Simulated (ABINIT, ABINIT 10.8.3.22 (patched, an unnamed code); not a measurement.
## Quasiparticle gap of CsBH4 (F-43m) in ABINIT

Wanted: ground state, empty states, screening and self-energy for CsBH4 (F-43m).

Program: ABINIT 10.8.3.22 (patched build). Level of theory: LDA and many-body steps on it, plane waves. Results are calculated unless marked as measured.

### Step 1. Starting point

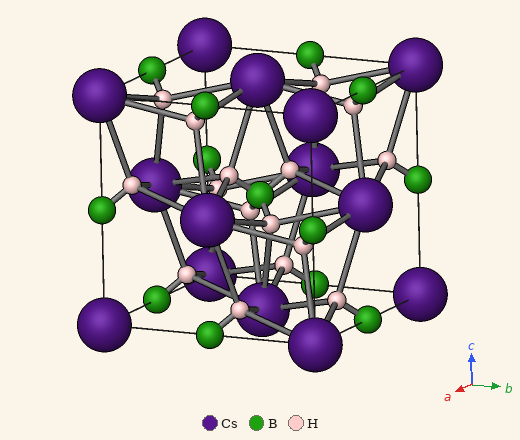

Start, viewed slightly off an axis; caesium purple, boron green, hydrogen pink. This picture shows the conventional cell, with its axes. Bonds to atoms that aren't drawn are left out. Some periodic images of atoms are drawn too.

The cell and positions are those that the Materials Project relaxed with its own functionals (PBE, PBE+U or r2SCAN), kept fixed. Spin-orbit coupling is left out unless a step names it.

### Step 2. Ground state

This step: ABINIT 10.8.3.22 (patched build); DFT, LDA, plane waves, norm-conserving pseudopotentials.

The ground-state density comes first.

Input file run.abi:

```
acell 3*1.0 Angstrom
rprim 
  0.000000000000 3.665985860000 3.665985860000
  3.665985860000 0.000000000000 3.665985860000
  3.665985860000 3.665985860000 0.000000000000
ntypat 3
znucl 55 5 1
natom 6
typat 1 2 3 3 3 3
xred 
  0.000000000000 0.000000000000 0.000000000000
  0.500000000000 0.500000000000 0.500000000000
  0.596621622500 0.596621622500 0.596621622500
  0.210135132500 0.596621622500 0.596621622500
  0.596621622500 0.596621622500 0.210135132500
  0.596621622500 0.210135132500 0.596621622500
pp_dirpath "pseudos"
pseudos "Cs.upf, B.upf, H.upf"
ecut 34
ngkpt 6 6 6
nshiftk 1
shiftk 0 0 0
kptopt 1
chksymbreak 0
nband 15
occopt 1
tolvrs 1e-10
nstep 60
prtwf 0
optforces 0
optstress 0
indata_prefix "in"
outdata_prefix "out"
tmpdata_prefix "tmp"
```

Launch:

```sh
$ abinit run.abi > log
```

Numbers of over 12 decimals in the logs are rounded to 6 here.

The program printed:

```text
.Version 10.8.3.22 of ABINIT. v10.8.2 released Aug 2026.

 Symmetries : space group F-4 3 m (#216); Bravais cF (face-center cubic)
================================================================================
 Values of the parameters that define the memory need of the present run
     intxc =       0    ionmov =       0      iscf =       7    lmnmax =       8
     lnmax =       8     mgfft =      54  mpssoang =       4    mqgrid =    3001
     natom =       6  nloc_mem =       1    nspden =       1   nspinor =       1
    nsppol =       1      nsym =      24    n1xccc =    2501    ntypat =       3
    occopt =       1   xclevel =       1
-    mband =          15        mffmem =           1         mkmem =          16
       mpw =        6315          nfft =      157464          nkpt =          16
================================================================================
  Rough estimation (10% accuracy) of disk space for files :
================================================================================

--------------------------------------------------------------------------------
------------- Echo of variables that govern the present computation ------------
--------------------------------------------------------------------------------
 -outvars: echo values of preprocessed input variables --------
            acell      1.8897261259E+00  1.8897261259E+00  1.8897261259E+00 Bohr

      chksymbreak           0
             ecut      3.40000000E+01 Hartree
-          fftalg         112

              ixc       -1012
              kpt      0.00000000E+00  0.00000000E+00  0.00000000E+00
                       1.66666667E-01  0.00000000E+00  0.00000000E+00
                       3.33333333E-01  0.00000000E+00  0.00000000E+00
                       5.00000000E-01  0.00000000E+00  0.00000000E+00
                       1.66666667E-01  1.66666667E-01  0.00000000E+00
                       3.33333333E-01  1.66666667E-01  0.00000000E+00
                       5.00000000E-01  1.66666667E-01  0.00000000E+00
                      -3.33333333E-01  1.66666667E-01  0.00000000E+00
                      -1.66666667E-01  1.66666667E-01  0.00000000E+00
   [... 5 further rows ...]
                      -3.33333333E-01  3.33333333E-01  1.66666667E-01
                      -3.33333333E-01  5.00000000E-01  1.66666667E-01
         kptrlatt        6    0    0      0    6    0      0    0    6
          kptrlen      5.87835623E+01
P           mkmem          16
            natom           6
            nband          15
            ngfft          54      54      54
             nkpt          16
            nstep          60
             nsym          24
           ntypat           3
              occ      2.000000  2.000000  2.000000  2.000000  2.000000  2.000000
                       2.000000  2.000000  0.000000  0.000000  0.000000  0.000000
[...]
optforces           0
        optstress           0
            prtwf           0
            rprim      0.0000000000E+00  3.6659858600E+00  3.6659858600E+00
[...]
spgroup         216

           tolvrs      1.00000000E-10

             xred      0.0000000000E+00  0.0000000000E+00  0.0000000000E+00
[...]
znucl       55.00000    5.00000    1.00000

================================================================================

 chkinp: Checking input parameters for consistency.

================================================================================
== DATASET  1 ==================================================================
-   mpi_nproc: 1, omp_nthreads: -1 (-1 if OMP is not activated)

--- !DatasetInfo
iteration_state: {dtset: 1, }
dimensions: {natom: 6, nkpt: 16, mband: 15, nsppol: 1, nspinor: 1, nspden: 1, mpw: 6315, }
cutoff_energies: {ecut:  34.0, pawecutdg:  -1.0, }
electrons: {nelect:   1.60000000E+01, charge:   0.00000000E+00, occopt:   1.00000000E+00, tsmear:   1.00000000E-02, }

 Real(R)+Recip(G) space primitive vectors, cartesian coordinates (Bohr,Bohr^-1):
 R(1)=  0.0000000  6.9277093  6.9277093  G(1)= -0.0721739  0.0721739  0.0721739
 R(2)=  6.9277093  0.0000000  6.9277093  G(2)=  0.0721739 -0.0721739  0.0721739
 R(3)=  6.9277093  6.9277093  0.0000000  G(3)=  0.0721739  0.0721739 -0.0721739
 Unit cell volume ucvol=  6.6496526E+02 bohr^3
 Angles (23,13,12)=  6.00000000E+01  6.00000000E+01  6.00000000E+01 degrees

 getcut: wavevector=  0.0000  0.0000  0.0000  ngfft=  54  54  54
         ecut(hartree)=     34.000   => boxcut(ratio)=   2.10055

--- Pseudopotential description ------------------------------------------------
- Cs Generated using ONCVPSP code by D. R. Hamann
- 55.00000   9.00000  201201                  znucl, zion, pspdat
12 -1012 3 -1 2328                            pspcod,pspxc,lmax,lloc,mmax
     nproj     2     2     2     2
  pspatm : epsatm=   21.68725381
         --- l  ekb(1:nproj) -->
[...]
pspatm: atomic psp has been read  and splines computed

- B Generated using ONCVPSP code by D. R. Hamann
-  5.00000   3.00000  180309                  znucl, zion, pspdat
12 -1012 1 -1 1498                            pspcod,pspxc,lmax,lloc,mmax
     nproj     2     2     0     0
  pspatm : epsatm=    3.19369156
         --- l  ekb(1:nproj) -->
[...]
pspatm: atomic psp has been read  and splines computed

- H Generated using ONCVPSP code by D. R. Hamann
-  1.00000   1.00000  180309                  znucl, zion, pspdat
12 -1012 1 -1 1180                            pspcod,pspxc,lmax,lloc,mmax
     nproj     2     1     0     0
  pspatm : epsatm=    0.35439867
         --- l  ekb(1:nproj) -->
[...]
1   -0.275071
 pspatm: atomic psp has been read  and splines computed

   4.20776641E+02                                ecore*ucvol(ha*bohr**3)
--------------------------------------------------------------------------------

_setup2: Arith. and geom. avg. npw (full set) are    6294.690    6294.675

================================================================================

--- !BeginCycle
iteration_state: {dtset: 1, }
solver: {iscf: 7, nstep: 60, nline: 4, wfoptalg: 0, }
tolerances: {tolvrs: 1.00E-10, }

     iter   Etot(hartree)      deltaE(h)  residm     vres2
 ETOT  1  -28.609220240205    -2.861E+01 2.614E-02 2.042E+03
 ETOT  2  -28.766255945316    -1.570E-01 2.249E-02 5.237E+01
 ETOT  3  -28.772993362620    -6.737E-03 1.209E-03 2.290E+01
 ETOT  4  -28.774452862985    -1.460E-03 1.179E-03 1.677E-01
 ETOT  5  -28.774463527331    -1.066E-05 4.108E-04 2.440E-02
 ETOT  6  -28.774464174025    -6.467E-07 3.579E-04 4.599E-03
 ETOT  7  -28.774464457313    -2.833E-07 1.730E-04 2.196E-04
 ETOT  8  -28.774464488284    -3.097E-08 1.692E-04 4.476E-06
 ETOT  9  -28.774464490208    -1.924E-09 5.917E-05 9.873E-08
 ETOT 10  -28.774464490346    -1.380E-10 6.905E-05 1.108E-07
 ETOT 11  -28.774464490374    -2.813E-11 2.489E-05 2.131E-08
 ETOT 12  -28.774464490379    -4.619E-12 3.095E-05 1.115E-10
 ETOT 13  -28.774464490380    -1.094E-12 7.964E-06 4.672E-11

 At SCF step   13       vres2   =  4.67E-11 < tolvrs=  1.00E-10 =>converged.

--- !ResultsGS
iteration_state: {dtset: 1, }
comment   : Summary of ground state results
lattice_vectors:
- [  0.0000000,   6.9277093,   6.9277093, ]
- [  6.9277093,   0.0000000,   6.9277093, ]
- [  6.9277093,   6.9277093,   0.0000000, ]
lattice_lengths: [   9.79726,    9.79726,    9.79726, ]
lattice_angles: [ 60.000,  60.000,  60.000, ] # degrees, (23, 13, 12)
lattice_volume:   6.6496526E+02
convergence: {deltae: -1.094E-12, res2:  4.672E-11, residm:  7.964E-06, diffor:  0.000E+00, }
etotal    :  -2.87744645E+01
entropy   :   0.00000000E+00
fermie    :  -7.04169207E-02
cartesian_stress_tensor: null
pressure_GPa: null
xred      :
- [  0.0000E+00,   0.0000E+00,   0.0000E+00, Cs]
- [  5.0000E-01,   5.0000E-01,   5.0000E-01,  B]
- [  5.9662E-01,   5.9662E-01,   5.9662E-01,  H]
- [  2.1014E-01,   5.9662E-01,   5.9662E-01,  H]
- [  5.9662E-01,   5.9662E-01,   2.1014E-01,  H]
- [  5.9662E-01,   2.1014E-01,   5.9662E-01,  H]
cartesian_forces: null
force_length_stats: {min: null, max: null, mean: null, }

 Integrated electronic density in atomic spheres:
 ------------------------------------------------
 Atom  Sphere_radius  Integrated_density
[...]
================================================================================

 ----iterations are completed or convergence reached----

 Mean square residual over all n,k,spin=   87.612E-09; max=  79.644E-07
 reduced coordinates (array xred) for    6 atoms
[...]
0.500000000000      0.500000000000      0.500000000000
       0.596621622500      0.596621622500      0.596621622500
       0.210135132500      0.596621622500      0.596621622500
       0.596621622500      0.596621622500      0.210135132500
       0.596621622500      0.210135132500      0.596621622500
 rms dE/dt=  0.0000E+00; max dE/dt=  0.0000E+00; dE/dt below (all hartree)
    1       0.000000000000      0.000000000000      0.000000000000
    2       0.000000000000      0.000000000000      0.000000000000
    3       0.000000000000      0.000000000000      0.000000000000
    4       0.000000000000      0.000000000000      0.000000000000
    5       0.000000000000      0.000000000000      0.000000000000
    6       0.000000000000      0.000000000000      0.000000000000

 cartesian coordinates (angstrom) at end:
    1      0.000000     0.000000     0.000000
    2      3.665986     3.665986     3.665986
    3      4.374413     4.374413     4.374413
    4      4.374413     2.957559     2.957559
    5      2.957559     2.957559     4.374413
    6      2.957559     4.374413     2.957559
 length scales=  1.889726125908  1.889726125908  1.889726125908 bohr
              =  1.000000000000  1.000000000000  1.000000000000 angstroms
 prteigrs : about to open file out_EIG
 Fermi (or HOMO) energy (hartree) =  -0.07042   Average Vxc (hartree)=  -0.28010
 Eigenvalues (hartree) for nkpt=  16  k points:
 kpt#   1, nband= 15, wtk=  0.00463, kpt=  0.0000  0.0000  0.0000 (reduced coord)
  -0.75550   -0.26885   -0.26641   -0.26641   -0.26641   -0.07138   -0.07138   -0.07138
   0.13815    0.17559    0.17559    0.17559    0.22152    0.22152    0.27265
 prteigrs : prtvol=0 or 1, do not print more k-points.

--- !EnergyTerms
iteration_state     : {dtset: 1, }
comment             : Components of total free energy in Hartree
kinetic             :  9.43980549959940E+00
hartree             :  4.96165296798374E+00
xc                  : -9.45782627656065E+00
Ewald energy        : -1.87394809583916E+01
psp_core            :  6.32779888580177E-01
local_psp           : -1.86258035853321E+01
non_local_psp       :  3.01440797374087E+00
total_energy        : -2.87744644903801E+01
total_energy_eV     : -7.82993067268998E+02
band_energy         : -4.13567205246405E+00

== END DATASET(S) ==============================================================
================================================================================

 -outvars: echo values of variables after computation  --------
           etotal     -2.8774464490E+01
            nband          15
             nkpt          16
          spgroup         216
 [... the other variables as echoed above ...]

 Calculation completed.
```

Elapsed: 2.3 min, on 1 MPI rank of Intel Xeon Platinum 8259CL at 2.50GHz (Skylake/Cascade Lake), shared host; peak memory 0.11 GiB.

This step gave:

```yaml
total_energy: -782.9931 eV
gap: 5.297 eV
k_of_the_valence_top: 0.5, 0.5, 0
k_of_the_conduction_bottom: 0.5, 0.5, 0
least_direct_gap: 5.297 eV
```

The gap is direct, at (0.500, 0.500, 0.000).

[end of part 1 of 3]

[Paths, hosts, dates, memory and timing lines, banners, echoed tables and standing remarks are left out of the program output.]

[Logs are printed without paths, hosts, clocks, repeated set-up lines and the standing remarks that a program may print on its own settings, such as how far it seeks lower states.]

[Runs of the session that timed out or met a known fault of the program may be left out.]

[Hosts, paths, dates, database ids (printed as entryN), source tags and the programs' standing remarks are cut or masked in the printed files.]

[G0W0 gaps are taken among the corrected bands and points alone; a level outside them can change the order at an edge.]

[Where the unnamed code stands beside ABINIT at settings called matched, ABINIT's density can come from a denser mesh and the files from another edition; pairs whose starting gaps differed by over 0.03 eV were left out, so agreement reads better than it is.]
